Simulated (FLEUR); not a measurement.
# How the volume moves the moments of EuO, part 2 of 2

Wanted: the trend of the moments of EuO with the volume.

FLEUR MaX-R8.1; PBE with U = 6 eV on Eu f; all-electron FLAPW, Dirac cores, scalar-relativistic bands.

So far, largest spin moment in the muffin-tin sphere (μB): step 2 (factor 1, start ferro +) 6.95; step 3 (factor 1, start antiferro q=(0,1/2,1/2) +-) 6.92.

**4. Factor 1.12, start ferro +**

The farthest finished point is shown in full.

The k list default-1 (kpts.xml, not shown) is a Γ-centred 8×8×8 mesh.

Input file inp.xml:

```
<?xml version="1.0" encoding="UTF-8" standalone="no"?>
<fleurInput fleurInputVersion="0.39">
   <comment>
      EuO
   </comment>
   <calculationSetup>
      <cutoffs Kmax="3.66" Gmax="11.0" GmaxXC="11.0" numbands="0"/>
      <scfLoop itmax="110" minDistance="0.0001" maxIterBroyd="15" imix="Anderson" alpha="0.05" precondParam="0.0" spinf="2.0" sdNocoIR="T"/>
      <coreElectrons ctail="T" frcor="F" kcrel="0" coretail_lmax="0"/>
      <xcFunctional name="pbe" relativisticCorrections="F"/>
      <magnetism jspins="2"/>
      <soc l_soc="F" theta="0.0" phi="0.0" spav="F"/>
      <expertModes spex="0" secvar="F"/>
      <geometryOptimization l_f="F" forcealpha="1.0" forcemix="BFGS" epsdisp="0.00001" epsforce="0.00001"/>
      <ldaU l_linMix="F" mixParam="0.05" spinf="1.0"/>
   </calculationSetup>
   <cell>
      <bzIntegration valenceElectrons="23.0" mode="hist" fermiSmearingEnergy="0.00183747">
         <kPointListSelection listName="default-1"/>
         <xi:include xmlns:xi="http://www.w3.org/2001/XInclude" href="kpts.xml"> </xi:include>
      </bzIntegration>
      <xi:include xmlns:xi="http://www.w3.org/2001/XInclude" href="sym.xml"> </xi:include>
      <bulkLattice scale="1.0">
         <bravaisMatrix>
            <row-1>    0.0000000000000000     5.0473961955122313     5.0473961955122313</row-1>
            <row-2>    5.0473961955122313     0.0000000000000000     5.0473961955122313</row-2>
            <row-3>    5.0473961955122313     5.0473961955122313     0.0000000000000000</row-3>
         </bravaisMatrix>
      </bulkLattice>
   </cell>
   <atomSpecies>
      <species name="Europium (7.000" element="Eu" atomicNumber="63">
         <mtSphere radius="2.8" gridPoints="925" logIncrement="0.014"/>
         <atomicCutoffs lmax="10" lnonsphr="8"/>
         <electronConfig flipSpins="F">
            <coreConfig>(1s1/2) (2s1/2) (2p1/2) (2p3/2) (3s1/2) (3p1/2) (3p3/2) (4s1/2) (3d3/2) (3d5/2) (4p1/2) (4p3/2) (4d3/2) (4d5/2)</coreConfig>
            <valenceConfig>(5s1/2) (5p1/2) (5p3/2) (6s1/2) (4f5/2) (4f7/2)</valenceConfig>
            <stateOccupation state="(4f5/2)" spinUp="3.0" spinDown="0.0"/>
            <stateOccupation state="(4f7/2)" spinUp="4.0" spinDown="0.0"/>
         </electronConfig>
         <energyParameters s="6" p="6" d="5" f="4"/>
         <ldaU l="3" U="6.0" J="0.0" l_amf="F"/>
         <lo type="SCLO" l="0" n="5" eDeriv="0"/>
         <lo type="SCLO" l="1" n="5" eDeriv="0"/>
      </species>
      <species name="Oxygen (O)" element="O" atomicNumber="8">
         <mtSphere radius="1.64" gridPoints="543" logIncrement="0.02"/>
         <atomicCutoffs lmax="6" lnonsphr="4"/>
         <electronConfig flipSpins="F">
            <coreConfig>(1s1/2)</coreConfig>
            <valenceConfig>(2s1/2) (2p1/2) (2p3/2)</valenceConfig>
            <stateOccupation state="(2p1/2)" spinUp="0.666667" spinDown="0.666667"/>
            <stateOccupation state="(2p3/2)" spinUp="1.333333" spinDown="1.333333"/>
         </electronConfig>
         <energyParameters s="2" p="2" d="3" f="4"/>
      </species>
   </atomSpecies>
   <atomGroups>
      <atomGroup species="Europium (7.000">
         <relPos label="                   1">.0000000000 .0000000000 .0000000000</relPos>
         <force calculate="T" relaxXYZ="TTT"/>
      </atomGroup>
      <atomGroup species="Oxygen (O)">
         <relPos label="                   2">1.000/2.000 1.000/2.000 1.000/2.000</relPos>
         <force calculate="T" relaxXYZ="TTT"/>
      </atomGroup>
   </atomGroups>
   <output dos="F" band="F" slice="F">
      <bandDOS minEnergy="-.5*Htr" maxEnergy="0.5*Htr" sigma="0.015" storeEVData="T"/>
      <plotting iplot="0" polar="F">
         <plot TwoD="T" vec1="  1.0  0.0  0.0" vec2="  0.0  1.0  0.0" vec3="  0.0  0.0  1.0" zero="  0.0  0.0  0.0" file="plot"/>
      </plotting>
      <moessbauerParams electricFieldGradient="F" isomerShift="F" coreHyperfine="F" valenceHyperfine="F"/>
   </output>
</fleurInput>
```

Input file crystal.txt:

```
EuO
&input film=F cartesian=F /
0.00000000000  2.67096704110  2.67096704110
2.67096704110  0.00000000000  2.67096704110
2.67096704110  2.67096704110  0.00000000000
1.8897261246
1.0 1.0 1.0

2
63 0.00000000000  0.00000000000  0.00000000000 : 7.000
8 0.50000000000  0.50000000000  0.50000000000

&kpt div1=8 div2=8 div3=8 gamma=T /
```

The run is started by

```
$ OMP_NUM_THREADS=1 inpgen -f crystal.txt > inpgen.log  # inp.xml is then edited as shown
$ OMP_NUM_THREADS=1 mpirun -n 4 fleur_MPI > fleur.log
```

The program printed:

```text
[banner, memory and clock lines left out]
Welcome to FLEUR        (www.flapw.de)
      MaX-Release 8.1          (www.max-centre.eu)

 ========== k-point set info ==========
 Selected k-point list: default-1
 k-point list type: mesh
 0 x 0 x 0
 Number of k points: 32

 [... set-up left out ...]
 Iteration:     1   Distance:      18.68051262 me/bohr^3
 Iteration:     2   Distance:      15.33198401 me/bohr^3
 Iteration:     3   Distance:       6.06119294 me/bohr^3
 Iteration:     4   Distance:       5.60418000 me/bohr^3
 Iteration:     5   Distance:       5.04967581 me/bohr^3
[...]
[... left out ...]
            <freeEnergy value="-10927.8409228597"/>
            <extrapolationTo0K value="-10927.8409228597"/>
         </totalEnergy>
         [... left out ...]
         <ldaUDensityMatrixConvergence>
            <distance spin="1" distance="0.000000"/>
            <distance spin="2" distance="0.000000"/>
         </ldaUDensityMatrixConvergence>
         <densityConvergence units="me/bohr^3">
            <chargeDensity spin="1" distance="0.0000466913"/>
            <chargeDensity spin="2" distance="0.0000234432"/>
            <overallChargeDensity distance="0.0000533942"/>
            <spinDensity distance="0.0000510722"/>
         </densityConvergence>
      </iteration>
```

It took 12 s on 4 MPI ranks of Arm Neoverse V2, shared host; peak memory 0.23 GiB.

Spin moment in the muffin-tin sphere by atom:

```csv
atom,spin moment in the muffin-tin sphere (μB)
Eu1,6.96
O2,-0.09
```

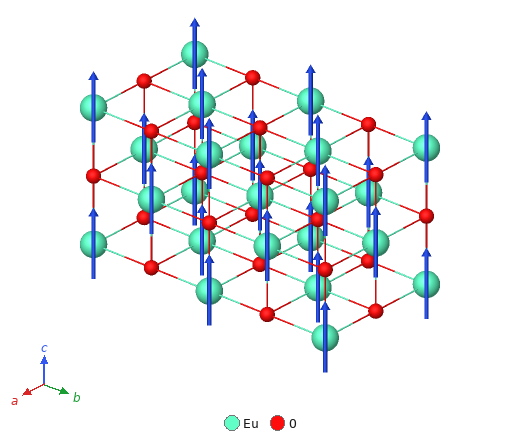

Spin moment in the muffin-tin sphere as arrows, the longest 6.96 μB. Up and down stand for the sign. Arrows give size and sign along the axis of quantisation, drawn up and down the page. 1×2×1 conventional cells are drawn. Some periodic images of atoms are drawn too.

Numbers from this step:

```
free energy                                                       : -297361.7002 eV
program's band gap on this mesh (in a metal only a level spacing) : 0.8536 eV
magnetization                                                     : 7 μB
final state                                                       : ferromagnetic, with opposed induced moments
```

After 19 cycles the largest moment stands at 6.96 μB.

**5. Factor 1.12, start antiferro q=(0,1/2,1/2) +-**

The k list default-1 (kpts.xml, not shown) is a Γ-centred 8×4×8 mesh.

inp.xml: that of step 4 with these lines changed.

```diff
@@ -17,3 +17,3 @@
    <cell>
-      <bzIntegration valenceElectrons="23.0" mode="hist" fermiSmearingEnergy="0.00183747">
+      <bzIntegration valenceElectrons="46.0" mode="hist" fermiSmearingEnergy="0.00183747">
          <kPointListSelection listName="default-1"/>
@@ -24,5 +24,5 @@
          <bravaisMatrix>
-            <row-1>    0.0000000000000000     5.0473961955122313     5.0473961955122313</row-1>
-            <row-2>    5.0473961955122313     0.0000000000000000     5.0473961955122313</row-2>
-            <row-3>    5.0473961955122313     5.0473961955122313     0.0000000000000000</row-3>
+            <row-1>    0.0000000000000000     5.0473961954366429     5.0473961954933344</row-1>
+            <row-2>   10.0947923908543871    -0.0000000000377945    10.0947923909110795</row-2>
+            <row-3>   10.0947923908354902     5.0473961954744366     5.0473961954744366</row-3>
          </bravaisMatrix>
@@ -39,2 +39,16 @@
             <stateOccupation state="(4f7/2)" spinUp="4.0" spinDown="0.0"/>
+         </electronConfig>
+         <energyParameters s="6" p="6" d="5" f="4"/>
+         <ldaU l="3" U="6.0" J="0.0" l_amf="F"/>
+         <lo type="SCLO" l="0" n="5" eDeriv="0"/>
+         <lo type="SCLO" l="1" n="5" eDeriv="0"/>
+      </species>
+      <species name="Europium (-7.000" element="Eu" atomicNumber="63">
+         <mtSphere radius="2.8" gridPoints="925" logIncrement="0.014"/>
+         <atomicCutoffs lmax="10" lnonsphr="8"/>
+         <electronConfig flipSpins="F">
+            <coreConfig>(1s1/2) (2s1/2) (2p1/2) (2p3/2) (3s1/2) (3p1/2) (3p3/2) (4s1/2) (3d3/2) (3d5/2) (4p1/2) (4p3/2) (4d3/2) (4d5/2)</coreConfig>
+            <valenceConfig>(5s1/2) (5p1/2) (5p3/2) (6s1/2) (4f5/2) (4f7/2)</valenceConfig>
+            <stateOccupation state="(4f5/2)" spinUp="0.0" spinDown="3.0"/>
+            <stateOccupation state="(4f7/2)" spinUp="0.0" spinDown="4.0"/>
          </electronConfig>
@@ -62,4 +76,12 @@
       </atomGroup>
+      <atomGroup species="Europium (-7.000">
+         <relPos label="                   2">.0000000000 1.000/2.000 .0000000000</relPos>
+         <force calculate="T" relaxXYZ="TTT"/>
+      </atomGroup>
       <atomGroup species="Oxygen (O)">
-         <relPos label="                   2">1.000/2.000 1.000/2.000 1.000/2.000</relPos>
+         <relPos label="                   3">1.000/2.000 .0000000000 1.000/2.000</relPos>
+         <force calculate="T" relaxXYZ="TTT"/>
+      </atomGroup>
+      <atomGroup species="Oxygen (O)">
+         <relPos label="                   4">1.000/2.000 1.000/2.000 1.000/2.000</relPos>
          <force calculate="T" relaxXYZ="TTT"/>
```

Input file crystal.txt:

```
EuO
&input film=F cartesian=F /
0.00000000000  2.67096704106  2.67096704109
5.34193408211  -0.00000000002  5.34193408214
5.34193408210  2.67096704108  2.67096704108
1.8897261246
1.0 1.0 1.0

4
63 0.00000000000  0.00000000000  0.00000000000 : 7.000
63 0.00000000000  0.50000000000  0.00000000000 : -7.000
8 0.50000000000  0.00000000000  0.50000000000
8 0.50000000000  0.50000000000  0.50000000000

&kpt div1=8 div2=4 div3=8 gamma=T /
```

The program printed:

```text
[banner, memory and clock lines left out]
Welcome to FLEUR        (www.flapw.de)
      MaX-Release 8.1          (www.max-centre.eu)

 ========== k-point set info ==========
 Selected k-point list: default-1
 k-point list type: mesh
 0 x 0 x 0
 Number of k points: 80

 [... set-up left out ...]
 Iteration:     1   Distance:      18.66499535 me/bohr^3
 Iteration:     2   Distance:      15.32916502 me/bohr^3
 Iteration:     3   Distance:       6.07462501 me/bohr^3
 Iteration:     4   Distance:       6.06771555 me/bohr^3
 Iteration:     5   Distance:       5.18783609 me/bohr^3
[...]
[... left out ...]
            <freeEnergy value="-21855.6808817475"/>
            <extrapolationTo0K value="-21855.6808817475"/>
         </totalEnergy>
         [... left out ...]
         <ldaUDensityMatrixConvergence>
            <distance spin="1" distance="0.000001"/>
            <distance spin="2" distance="0.000001"/>
         </ldaUDensityMatrixConvergence>
         <densityConvergence units="me/bohr^3">
            <chargeDensity spin="1" distance="0.0000554129"/>
            <chargeDensity spin="2" distance="0.0000553511"/>
            <overallChargeDensity distance="0.0000775722"/>
            <spinDensity distance="0.0000790646"/>
         </densityConvergence>
      </iteration>
```

The job ended after 85 s (4 MPI ranks; peak memory 0.43 GiB).

Read from the output:

```yaml
free_energy: -594723.3741 eV
program_s_band_gap_on_this_mesh_in_a_metal_only_a_level_spacing: 1.279 eV
magnetization: 0 μB
final_state: antiferromagnetic
largest_moment: 6.941 μB
```

After 19 cycles the largest moment stands at 6.94 μB.

**6. Trends**

In all 18 runs were made at the factors 0.88, 0.91, 0.94, 0.97, 1, 1.03, 1.06, 1.09 and 1.12, of which 18 converged. The tables hold the factors at which the parallel start converged, and CPU times count converged runs alone. Differences are of free energies.

Final states:

```csv
volume factor,ferro +,"antiferro q=(0,1/2,1/2) +-",CPU time (s)
0.88,"ferromagnetic, with opposed induced moments",antiferromagnetic,293
0.91,"ferromagnetic, with opposed induced moments",antiferromagnetic,304.2
0.94,"ferromagnetic, with opposed induced moments",antiferromagnetic,297.9
0.97,"ferromagnetic, with opposed induced moments",antiferromagnetic,274
1,"ferromagnetic, with opposed induced moments",antiferromagnetic,332.7
1.03,"ferromagnetic, with opposed induced moments",antiferromagnetic,344.5
1.06,"ferromagnetic, with opposed induced moments",antiferromagnetic,361.4
1.09,"ferromagnetic, with opposed induced moments",antiferromagnetic,369.7
1.12,"ferromagnetic, with opposed induced moments",antiferromagnetic,386
```

The energy over the lowest point, ferro + by volume factor:

```csv
volume factor,"energy over the lowest point, ferro + (meV a primitive cell)"
0.8800,279
0.9100,177
0.9400,94.3
0.9700,43.2
1.0000,12.9
1.0300,0
1.0600,2.88
1.0900,28.3
1.1200,57.3
```

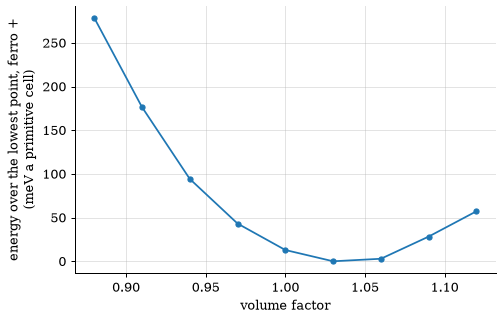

Energy over the lowest point, ferro + against volume factor.

Largest sphere moment against volume factor:

```csv
volume factor,ferro + (μB),"antiferro q=(0,1/2,1/2) +- (μB)"
0.8800,6.94,6.89
0.9100,6.94,6.90
0.9400,6.95,6.91
0.9700,6.95,6.92
1.0000,6.95,6.92
1.0300,6.95,6.93
1.0600,6.96,6.93
1.0900,6.96,6.94
1.1200,6.96,6.94
```

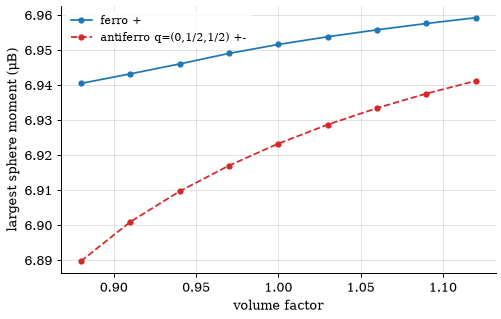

Largest sphere moment, plotted against volume factor.

The net moment, ferro + stays at 7 μB a primitive cell for volume factor from 0.88 to 1.12.

Energy less that of the parallel start, antiferro q=(0,1/2,1/2) +- against volume factor:

```csv
volume factor,"energy less that of the parallel start, antiferro q=(0,1/2,1/2) +- (meV a seeded atom)"
0.8800,40.1
0.9100,34.8
0.9400,29.7
0.9700,25.2
1.0000,21.9
1.0300,19.1
1.0600,16.8
1.0900,14.8
1.1200,13.1
```

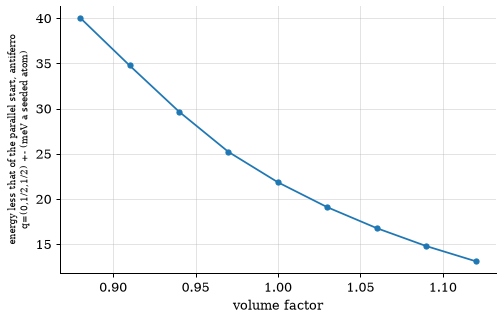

Energy less that of the parallel start, antiferro q=(0,1/2,1/2) +- against volume factor.

**7. Summary of results**

```json
{
 "largest moment, parallel start": "6.94 μB at 0.88, 6.96 μB at 1.12",
 "net moment, parallel start": "7 to 7 μB a primitive cell",
 "start antiferro q=(0,1/2,1/2) +- less the parallel start": "+40.1 meV at 0.88, +13.1 meV at 1.12, a seeded atom"
}
```

**Reading.** The largest moment of the parallel start goes from 6.94 μB at 0.88 to 6.96 μB at 1.12. Its energy is least at 1.03 of the points run. The start antiferro q=(0,1/2,1/2) +- lies over the parallel start at every point where both finished. The opposed order is one of several, taken for its small cell; another can lie lower, so the scan does not name the ground state. Atoms were not relaxed at any point. The f shell is half filled, so the spin-only picture is fair.

[Logs and program files are shortened in this print: banners, set-up blocks, solver, clock and traceback lines can be left out without a mark of their own.]

[Logs are printed without paths, hosts, clocks, repeated set-up lines and the standing remarks that a program may print on its own settings, such as how far it seeks lower states.]

[Hosts, paths, dates, database ids (printed as entryN), source tags and the programs' standing remarks are cut or masked in the printed files.]

[Where a cell is said to come from a database of computed structures, the database is the Materials Project.]
